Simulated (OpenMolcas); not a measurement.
# C5H12Si (vinyltrimethylsilane), step by step, part 3 of 3

OpenMolcas 26.06.

### Step 6. The energy along one coordinate at MC-PDFT[tPBE](2,2)/ANO-RCC-VDZP (DKH2, RICD fitting) (run 5)

The input, step5.input:

```
* C5H12Si MC-PDFT
>>> COPY $CurrDir/step2.RasOrb $Project.RasOrb
>>> ForEach K in (1, 2, 3, 4, 5, 6, 7, 8, 9)

&GATEWAY
 Coord=$CurrDir/point$K.xyz
 Basis=ANO-RCC-VDZP
 Group=NoSym
 RICD

&SEWARD

&RASSCF
 FileOrb=$Project.RasOrb
 Spin=1
 Nactel=2 0 0
 Inactive=27
 Ras2=2
 OrbListing=Nothing
 OrbAppear=Compact

&MCPDFT
 KSDFT=T:PBE
>>> EndDo
```

On the command line:

```console
export MOLCAS_MEM=1860
pymolcas step5.input > step5.log
```

Output:

```text
--- Start Module: gateway ---

                                              &GATEWAY

                       available to each process: 1.9 GB of memory, 1 thread

++    Symmetry information:
      ---------------------

                    Character Table for C1

                             E
                    a        1  x, y, xy, Rz, z, xz, Ry, yz, Rx, I
--

++    Basis set information:
      ----------------------

      Basis set label: C.ANO-RCC...3S2P1D.

      Electronic valence basis set:
      ------------------
      Associated Effective Charge   6.000000 au
      Associated Actual Charge      6.000000 au
      Nuclear Model: Point charge

      Shell  nPrim  nBasis  Cartesian Spherical Contaminant
         s      14       3        X
         p       9       2        X
         d       4       1                 X

      Basis set label: SI.ANO-RCC...4S3P1D.

      Electronic valence basis set:
      ------------------
      Associated Effective Charge  14.000000 au
      Associated Actual Charge     14.000000 au
      Nuclear Model: Point charge

      Shell  nPrim  nBasis  Cartesian Spherical Contaminant
         s      17       4        X
         p      12       3        X
         d       5       1                 X

      Basis set label: C.ANO-RCC...3S2P1D.

      Electronic valence basis set:
      ------------------
      Associated Effective Charge   6.000000 au
      Associated Actual Charge      6.000000 au
      Nuclear Model: Point charge

      Shell  nPrim  nBasis  Cartesian Spherical Contaminant
         s      14       3        X
         p       9       2        X
         d       4       1                 X

      Basis set label: H.ANO-RCC...2S1P.

      Electronic valence basis set:
      ------------------
      Associated Effective Charge   1.000000 au
      Associated Actual Charge      1.000000 au
      Nuclear Model: Point charge

      Shell  nPrim  nBasis  Cartesian Spherical Contaminant
         s       8       2        X
         p       4       1        X
--

++    Molecular structure info:
      -------------------------

                    ************************************************
                    **** Cartesian Coordinates / bohr, angstrom ****
                    ************************************************

     Center  Label                x              y              z                     x              y              z
        1      C1              -4.305184      -1.049155       0.882969             -2.278205      -0.555189       0.467247
        2      C2              -2.673462       0.089046      -0.654040             -1.414735       0.047121      -0.346103
        3      SI3              0.472450       0.185174      -0.210213              0.250010       0.097990      -0.111240
[... 14 lines of this table left out ...]
       18      H18              4.125574      -1.242136      -2.798817              2.183160      -0.657310      -1.481070

                    *************************************************
                    **** InterNuclear Distances / bohr, angstrom ****
                    *************************************************

     Atom centers         bohr        angstrom
    8 H8        1 C1      2.053732        1.086788
    7 H7        1 C1      2.054111        1.086989
    9 H9        2 C2      2.062185        1.091261
   13 H13       5 C5      2.065199        1.092856
   16 H16       6 C6
   10 H10       4 C4      2.065485        1.093008
   12 H12       4 C4
   15 H15       5 C5      2.066148        1.093358
   17 H17       6 C6
   11 H11       4 C4      2.066279        1.093428
   14 H14       5 C5      2.066600        1.093598
   18 H18       6 C6
    2 C2        1 C1      2.514043        1.330374
    3 SI3       2 C2      3.178519        1.682000
   12 H12      11 H11     3.335108        1.764863
[... 5 lines of this table left out ...]
   14 H14      13 H13     3.343219        1.769155
   18 H18      16 H16
   12 H12      10 H10     3.343898        1.769515
    8 H8        7 H7      3.479044        1.841031
    4 C4        3 SI3     3.539111        1.872817
[... 14 lines of this table left out ...]
   15 H15       3 SI3     4.701155        2.487744
   17 H17       3 SI3
   12 H12       3 SI3     4.706255        2.490443
   10 H10       3 SI3     4.706469        2.490556
    8 H8        4 C4      5.027681        2.660534
[... 4 lines of this table left out ...]
    4 C4        2 C2      5.496342        2.908539
--

            Nuclear Potential Energy            306.62111198 au

--- Stop Module: gateway /rc=_RC_ALL_IS_WELL_ ---
--- Module gateway spent 1 second ---

--- Start Module: seward ---

                                              &SEWARD

                       available to each process: 1.9 GB of memory, 1 thread

[... 132 lines left out ...]
      Convergence after 11 iterations
[... 12 lines left out ...]
      conf/sym  11     Coeff  Weight
[... 14 lines left out ...]
      RASSCF energy for state  1                   -486.01733921
[... 47 lines left out ...]
      Dipole Moment (debye):
[... 118 lines left out ...]
      Wave function energy weight                0.00
[... 259 lines left out ...]
      Nuclear repulsion energy =  299.87774734
[... 89 lines left out ...]
      printout of CI-coefficients larger than  0.05 for root  1
[... 9 lines left out ...]
      *                                                    Final results                                                     *
[... 19 lines left out ...]
::    RASSCF root number  1 Total energy:   -486.04083417
[... 96 lines left out ...]
      Spin density orbitals for root   1 are written to the SPDORB.1 file
[... 117 lines left out ...]
      Total MCPDFT energy for state   1                                  -487.53409675
[... 274 lines left out ...]
      Convergence after  9 iterations
[... 12 lines left out ...]
      conf/sym  11     Coeff  Weight
[... 14 lines left out ...]
      RASSCF energy for state  1                   -486.03586378
[... 47 lines left out ...]
      Dipole Moment (debye):
[... 117 lines left out ...]
      Wave function energy weight                0.00
[... 254 lines left out ...]
      Nuclear repulsion energy =  286.23230202
[... 89 lines left out ...]
      printout of CI-coefficients larger than  0.05 for root  1
[... 9 lines left out ...]
      *                                                    Final results                                                     *
[... 19 lines left out ...]
::    RASSCF root number  1 Total energy:   -486.00848991
[... 95 lines left out ...]
      Spin density orbitals for root   1 are written to the SPDORB.1 file
[... 117 lines left out ...]
      Total MCPDFT energy for state   1                                  -487.49710793
[... 272 lines left out ...]
      Convergence after 10 iterations
[... 12 lines left out ...]
      conf/sym  11     Coeff  Weight
[... 14 lines left out ...]
      RASSCF energy for state  1                   -485.96671808
[... 47 lines left out ...]
      Dipole Moment (debye):
[... 116 lines left out ...]
      Wave function energy weight                0.00
[... 254 lines left out ...]
      Nuclear repulsion energy =  268.90283163
[... 89 lines left out ...]
      printout of CI-coefficients larger than  0.05 for root  1
[... 9 lines left out ...]
      *                                                    Final results                                                     *
[... 19 lines left out ...]
::    RASSCF root number  1 Total energy:   -485.92747783
[... 95 lines left out ...]
      Spin density orbitals for root   1 are written to the SPDORB.1 file
[... 117 lines left out ...]
      Total MCPDFT energy for state   1                                  -487.40905083
[... 271 lines left out ...]
      Convergence after 12 iterations
[... 12 lines left out ...]
      conf/sym  11     Coeff  Weight
[... 14 lines left out ...]
      RASSCF energy for state  1                   -485.90410324
[... 47 lines left out ...]
      Dipole Moment (debye):
[... 116 lines left out ...]
      Wave function energy weight                0.00
[... 254 lines left out ...]
      Nuclear repulsion energy =  251.89483978
[... 89 lines left out ...]
      printout of CI-coefficients larger than  0.05 for root  1
[... 9 lines left out ...]
      *                                                    Final results                                                     *
[... 19 lines left out ...]
::    RASSCF root number  1 Total energy:   -485.89562633
[... 95 lines left out ...]
      Spin density orbitals for root   1 are written to the SPDORB.1 file
[... 117 lines left out ...]
      Total MCPDFT energy for state   1                                  -487.36476494
[... 271 lines left out ...]
      Convergence after  9 iterations
[... 12 lines left out ...]
      conf/sym  11     Coeff  Weight
[... 14 lines left out ...]
      RASSCF energy for state  1                   -485.89422646
[... 47 lines left out ...]
      Dipole Moment (debye):
[... 26 lines left out ...]
      Total       -0.2390  -0.1058   0.7412  -0.5533  -0.5529  -0.5529   0.1153   0.1112   0.1179   0.1049

                   H11      H12      H13      H14      H15      H16      H17      H18
      Nuclear      1.0000   1.0000   1.0000   1.0000   1.0000   1.0000   1.0000   1.0000
      Electronic  -0.9028  -0.8951  -0.8959  -0.9030  -0.8955  -0.8959  -0.8955  -0.9030

      Total        0.0972   0.1049   0.1041   0.0970   0.1045   0.1041   0.1045   0.0970
--

      Natural Bond Order analysis for root number:  1

++    Natural Bond Order analysis
      ---------------------------
      Based on LoProp computed density
      -------------------------------------------------------------------------------------
      Atom A       Atom B       Bond Order
      -------------------------------------------------------------------------------------
      NBO located      0.998 non-bonded electrons on atom C1
      NBO located      0.998 non-bonded electrons on atom C2
      NBO located      0.997 non-bonded electrons on atom SI3
      NBO located      1.000 non-bonded electrons on atom SI3
      NBO located      1.000 non-bonded electrons on atom SI3
      NBO located      0.999 non-bonded electrons on atom SI3
      NBO located      0.999 non-bonded electrons on atom SI3
      NBO located      0.998 non-bonded electrons on atom C4
      NBO located      0.998 non-bonded electrons on atom C5
      NBO located      0.998 non-bonded electrons on atom C6
      The remaining   24.297 electrons are to be considered as diffuse
--

--

      Average orbitals are written to the RASORB file
      Natural orbitals for root   1 are written to the RASORB.1 file
      Spin density orbitals for root   1 are written to the SPDORB.1 file

--- Stop Module: rasscf /rc=_RC_ALL_IS_WELL_ ---
--- Module rasscf spent 14 seconds ---

--- Start Module: mcpdft ---

                                              &MCPDFT

                       available to each process: 1.9 GB of memory, 1 thread

 ###############################################################################
 ###    WARNING: Deprecation warning: KSDF should be replaced                ###
 ###    with FUNC keyword                                                    ###
 ###############################################################################

++    Wave function specifications:
      -----------------------------

      Number of closed shell electrons          54
      Number of electrons in active shells       2
      Max number of holes in RAS1 space          0
      Max nr of electrons in RAS3 space          0
      Number of inactive orbitals               27
      Number of active orbitals                  2
      Number of secondary orbitals             119
      Spin quantum number                      0.0
      State symmetry                             1
      Number of CSFs                             3
      Number of RASSCF root(s) available         1
--

++    Orbital specifications:
      -----------------------

      Symmetry species                           1
                                                 a
      Frozen orbitals                            0
      Inactive orbitals                         27
      Active orbitals                            2
      RAS1 orbitals                              0
      RAS2 orbitals                              2
      RAS3 orbitals                              0
      Secondary orbitals                       119
      Deleted orbitals                           0
      Number of basis functions                148
--

++    MCPDFT specifications:
      ----------------------

      Cholesky decomposition                     On
      Type of calculation                        MC-PDFT
      On-Top Functional                          T:PBE
      Exchange scaling factor                    1.00
      Correlation scaling factor                 1.00
      Wave function energy weight                0.00
--

      Numerical integration parameters
      --------------------------------
      Radial quadrature type:                         MHL
      Size of radial grid:                            75
      Lebedev angular grid:                           29
      Angular grid pruned with the crowding factor:  3.00E+00
                                 and fading factor:  6.00E+00
      Screening threshold for integral computation:   1.00E-11
      Radial quadrature accuracy:                     1.00E-25
      Maximum batch size:                             128
      AO values are stored on disk

++    DFT functional specifications:
      ------------------------------
      Using Libxc version: 6.2.2
      Please cite the following reference:
      S. Lehtola, C. Steigemann, M. J.T. Oliveira, and M. A.L. Marques.,  SoftwareX 7, 1–5 (2018) doi:10.1016/j.softx.2017.11.002

      * Perdew, Burke & Ernzerhof
        - J. P. Perdew, K. Burke, and M. Ernzerhof.,  Phys. Rev. Lett. 77, 3865 (1996) doi:10.1103/PhysRevLett.77.3865
        - J. P. Perdew, K. Burke, and M. Ernzerhof.,  Phys. Rev. Lett. 78, 1396 (1997) doi:10.1103/PhysRevLett.78.1396
      * Perdew, Burke & Ernzerhof
        - J. P. Perdew, K. Burke, and M. Ernzerhof.,  Phys. Rev. Lett. 77, 3865 (1996) doi:10.1103/PhysRevLett.77.3865
        - J. P. Perdew, K. Burke, and M. Ernzerhof.,  Phys. Rev. Lett. 78, 1396 (1997) doi:10.1103/PhysRevLett.78.1396
--
   File JOBOLD not found -- use JOBIPH.
      The MO-coefficients are taken from the file:
      JOBIPH
 Reference MC-SCF energies taken from JOBIPH

++    MC-PDFT RESULTS, STATE 0001
      ---------------------------

      MCSCF reference energy                                             -485.89422646

      Integrated total density:                                                 56.000
      Integrated alpha density before functional transformation:                28.000
      Integrated  beta density before functional transformation:                28.000
      Integrated alpha density  after functional transformation:                28.994
      Integrated  beta density  after functional transformation:                27.006
      Integrated alpha tau     before functional transformation:                 0.000
      Integrated  beta tau     before functional transformation:                 0.000
      Integrated alpha tau      after functional transformation:                 0.000
      Integrated  beta tau      after functional transformation:                 0.000
      NOTE:
      Densities after transformation are intermediate quantities
      and should not be interpreted as real spin densities

      Exchange energy scaling factor                                          1.000000
      Correlation energy scaling factor                                       1.000000

      Integrated alpha exchange energy                                      -25.569856
      Integrated beta  exchange energy                                      -24.743959
      Integrated  correlation   energy                                       -1.825130

      Nuclear Repulsion energy                                            242.38352451
      CASSCF contribution energy                                         -435.22370804
      On-top energy                                                       -52.13894451

      Total MCPDFT energy for state   1                                  -487.36265255
--

::    MCPDFT root number  1 Total energy:   -487.36265255

--- Stop Module: mcpdft /rc=_RC_ALL_IS_WELL_ ---
--- Module mcpdft spent 7 seconds ---

>>> END FOREACH

.##################.
.# Happy landing! #.
.##################.

    Timing: Wall=320.02 User=305.06 System=13.51
```

It took 5.3 min on 1 thread of AMD EPYC 7R43 (Zen 3), shared host; peak memory 0.11 GiB.

The scan, from its lowest point:

```tsv
Si3–C2 (Å)	energy (kJ/mol)
1.682	49.0
1.869	0.0
2.056	20.0
2.336	97.1
2.710	212.4
3.178	328.3
3.738	410.0
4.486	444.6
5.608	450.1
```

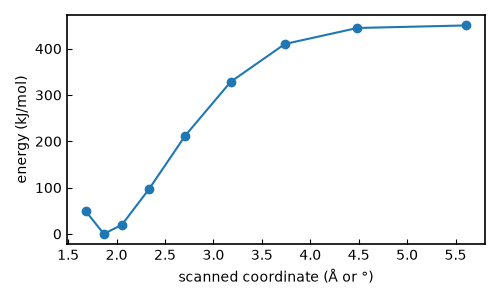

Energy along the scan.

### Step 7. Outcome

The summary covers parts 1 to 3.

| quantity | value |
| --- | --- |
| run 1, HF/ANO-RCC-MB: total energy | -485.66004 Eh |
| run 1, HF/ANO-RCC-MB: dipole moment | 0.29 D |
| run 1, HF/ANO-RCC-MB: HOMO energy | -11.34 eV |
| run 1, HF/ANO-RCC-MB: LUMO energy | 4.70 eV |
| run 1, HF/ANO-RCC-MB: HOMO–LUMO gap | 16.04 eV |
| run 2, CASSCF(2,2)/ANO-RCC-VDZP: total energy | -486.04084 Eh |
| run 2, CASSCF(2,2)/ANO-RCC-VDZP: dipole moment (CASSCF density) | 0.08 D |
| run 3, CASPT2(2,2)/ANO-RCC-VDZP: lowest energy of the scan | -486.85867 Eh |
| run 4, SC-NEVPT2(2,2)/ANO-RCC-VDZP: lowest energy of the scan | -486.85407 Eh |
| run 5, MC-PDFT[tPBE](2,2)/ANO-RCC-VDZP: lowest energy of the scan | -487.53410 Eh |

**Reading.** Mulliken charges (run 2, CASSCF(2,2)/ANO-RCC-VDZP) run from -0.12 on C2 to +0.98 on Si3; they depend strongly on the basis.
